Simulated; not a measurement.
**Tl³⁺: atomic calculation**

System: the Tl³⁺ ion in the configuration [Xe] 4f14 5d10.
Method: Dirac Kohn-Sham, RPBE, spin-unpolarised, spherical densities, point nucleus (the in-house radial solver).

**Input file**
```
Z 81
configuration [Xe] 4f14 5d10
relativity Dirac
functional rpbe,pbe
spin unpolarised
j_filling average
nucleus point
c 137.035999084
```

Energies in input and log are in hartree, lengths in bohr.

Hardware: 1 CPU thread, shared host.

**Log**
```
1s1/2   1   2.0000       -3142.90612143
2s1/2   1   2.0000        -559.98510026
2p1/2   1   2.0000        -537.43940393
2p3/2   1   4.0000        -461.51945536
3s1/2   1   2.0000        -134.46734200
3p1/2   1   2.0000        -124.33055994
3p3/2   1   4.0000        -107.45129063
3d3/2   1   4.0000         -90.78635858
3d5/2   1   6.0000         -87.18268232
4s1/2   1   2.0000         -30.84989096
4p1/2   1   2.0000         -26.48672275
4p3/2   1   4.0000         -22.38382070
4d3/2   1   4.0000         -15.27994738
4d5/2   1   6.0000         -14.51455730
4f5/2   1   6.0000          -5.34609686
4f7/2   1   8.0000          -5.17708338
5s1/2   1   2.0000          -5.87490631
5p1/2   1   2.0000          -4.41391773
5p3/2   1   4.0000          -3.67230626
5d3/2   1   4.0000          -1.67610121
5d5/2   1   6.0000          -1.59131517
Etot -20287.37310965641
Ekin 23519.052436342157
Encl -51191.44867602955
Eh 7766.764653748493
Exc -381.741523717516
err 1.3362166426367448e-09
it 15
```

**Orbitals**

```tsv
orbital	occupation	energy (eV)	⟨r⟩ (bohr)	outer maximum (bohr)
1s	2	−85522.8	0.01631	0.0100
2s	2	−15238.0	0.06804	0.0583
2p1/2	2	−14624.5	0.05589	0.0428
2p3/2	4	−12558.6	0.06469	0.0504
3s	2	−3659.0	0.1769	0.164
3p1/2	2	−3383.2	0.1674	0.153
3p3/2	4	−2923.9	0.1835	0.168
3d3/2	4	−2470.4	0.1595	0.131
3d5/2	6	−2372.4	0.1644	0.135
4s	2	−839.468	0.3914	0.369
4p1/2	2	−720.740	0.3931	0.367
4p3/2	4	−609.095	0.4274	0.399
4d3/2	4	−415.789	0.4333	0.390
4d5/2	6	−394.961	0.4444	0.400
5s	2	−159.864	0.8782	0.809
4f5/2	6	−145.475	0.4645	0.356
4f7/2	8	−140.876	0.4710	0.360
5p1/2	2	−120.109	0.9418	0.851
5p3/2	4	−99.929	1.035	0.929
5d3/2	4	−45.609	1.315	1.09
5d5/2	6	−43.302	1.359	1.13
```

**Slater integrals of the outer shells (hartree)**

| integral | value |
| --- | --- |
| F0(5d5/2,5d5/2) | 0.6647 |
| F2(5d5/2,5d5/2) | 0.3472 |
| F4(5d5/2,5d5/2) | 0.2312 |
| F0(5d5/2,5d3/2) | 0.6756 |
| F2(5d5/2,5d3/2) | 0.3526 |
| F4(5d5/2,5d3/2) | 0.2348 |
| G0(5d5/2,5d3/2) | 0.6734 |
| G2(5d5/2,5d3/2) | 0.3521 |
| G4(5d5/2,5d3/2) | 0.2346 |
| F0(5d5/2,5p3/2) | 0.7453 |
| F2(5d5/2,5p3/2) | 0.3760 |
| G1(5d5/2,5p3/2) | 0.4599 |
| G3(5d5/2,5p3/2) | 0.2856 |
| F0(5d5/2,5p1/2) | 0.7674 |
| F2(5d5/2,5p1/2) | 0.3686 |
| G1(5d5/2,5p1/2) | 0.4190 |
| G3(5d5/2,5p1/2) | 0.2614 |
| F0(5d3/2,5d3/2) | 0.6871 |
| F2(5d3/2,5d3/2) | 0.3591 |
| F4(5d3/2,5d3/2) | 0.2393 |

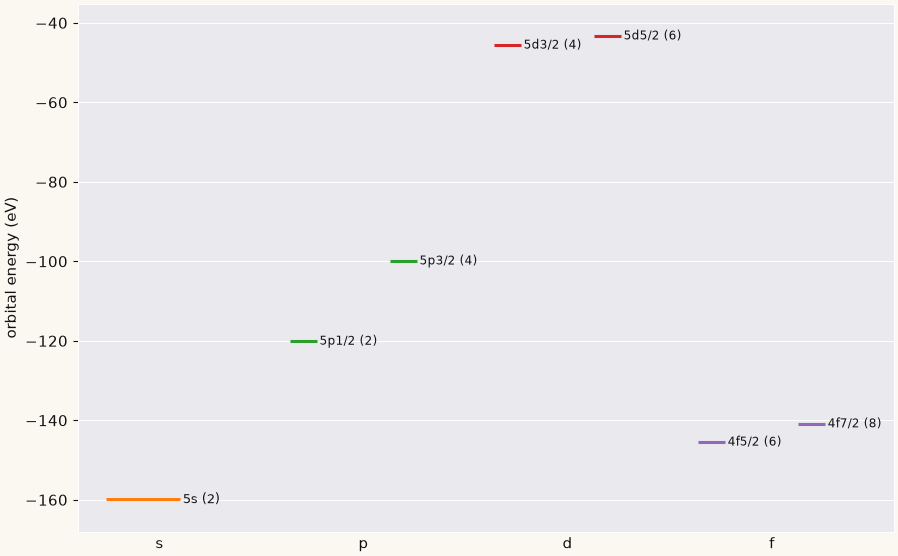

Figure 1. The outer levels are drawn by angular momentum (occupations in brackets, the lower j at the left of each column). The highest occupied level is 5d5/2 at −43.3 eV. The highest 6 occupied levels, from the top down, are 5d5/2 (−43.3 eV), 5d3/2 (−45.6 eV), 5p3/2 (−99.9 eV), 5p1/2 (−120.1 eV), 4f7/2 (−140.9 eV), 4f5/2 (−145.5 eV). Spin-orbit splittings: 5d 2.31 eV, 5p 20.2 eV, 4f 4.60 eV. The measured ionisation energy (NIST) is 51.1 eV; minus the highest level, 43.3 eV, lies 15 % below it, as is usual for a semilocal functional, whose potential decays too fast.

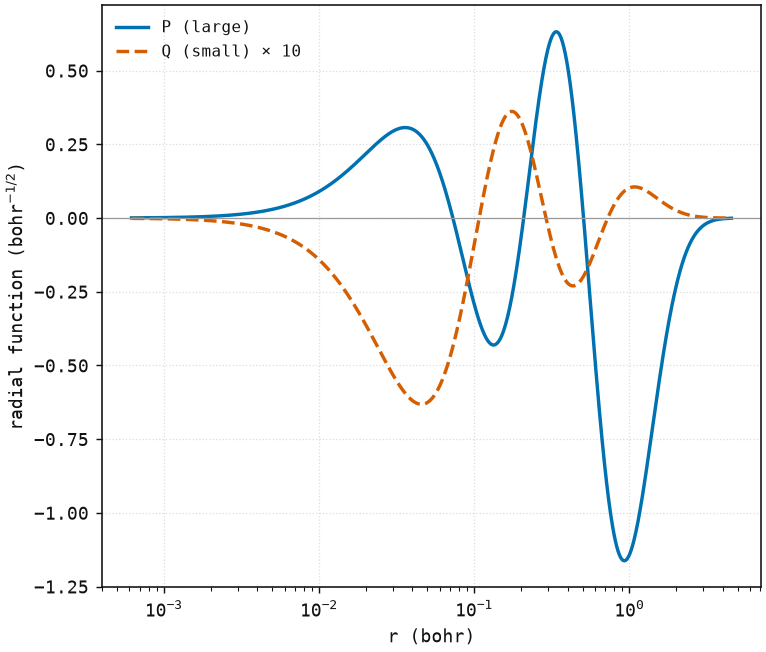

Figure 2. The large and small radial components of one occupied spinor. It is 5p3/2. The spinor has κ = −2: the large component has l = 1 and 3 radial nodes (r = 0.0730, 0.209 and 0.507 bohr), the small one has l = 2. The small component carries 0.048 % of the norm; ⟨r⟩ = 1.03 bohr and the eigenvalue is −99.9 eV. The nodes of P give n − l − 1 and its extent picks the shell; Q has as many nodes as P for κ < 0 and one more for κ > 0.

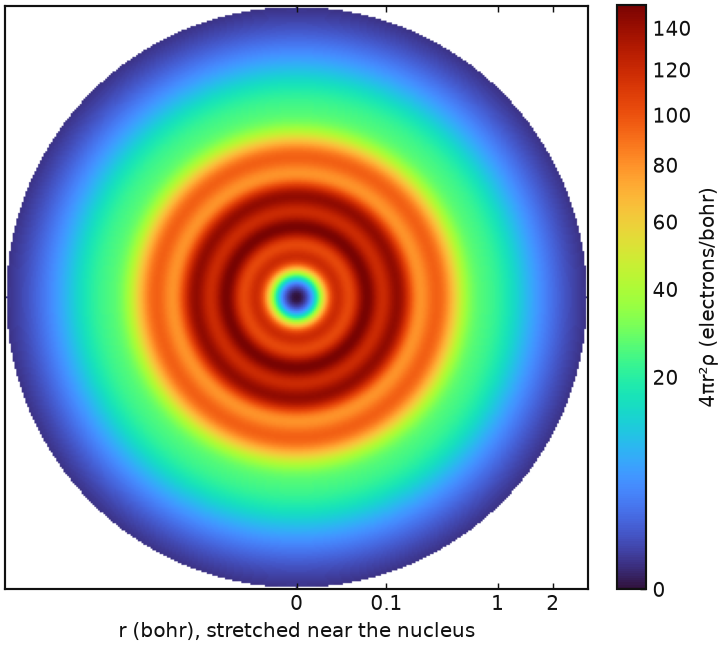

Figure 3. The radial density 4πr²ρ as a disc about the nucleus, with the radius drawn as r to the power 0.35. There are 4 maxima, at r = 0.0109, 0.0504, 0.139 and 0.361 bohr, parted by minima at 0.0216, 0.0896 and 0.256 bohr, inside which lie 2.0, 11.0 and 30.1 electrons. The configuration has 5 principal shells, so not every shell has a maximum of its own.

**Summary**

| quantity | value |
| --- | --- |
| outcome | converged |
| total energy | −20287.3731 hartree |
| kinetic energy | 23519.0524 hartree |
| electron–nucleus energy | −51191.4487 hartree |
| Hartree energy | 7766.7647 hartree |
| exchange–correlation energy | −381.741524 hartree |
| radius at density 0.001 e/bohr³ | 3.21 bohr |
| SCF iterations | 15 |

Cost: the run behind this took 0.16 s on one thread (processor not recorded).
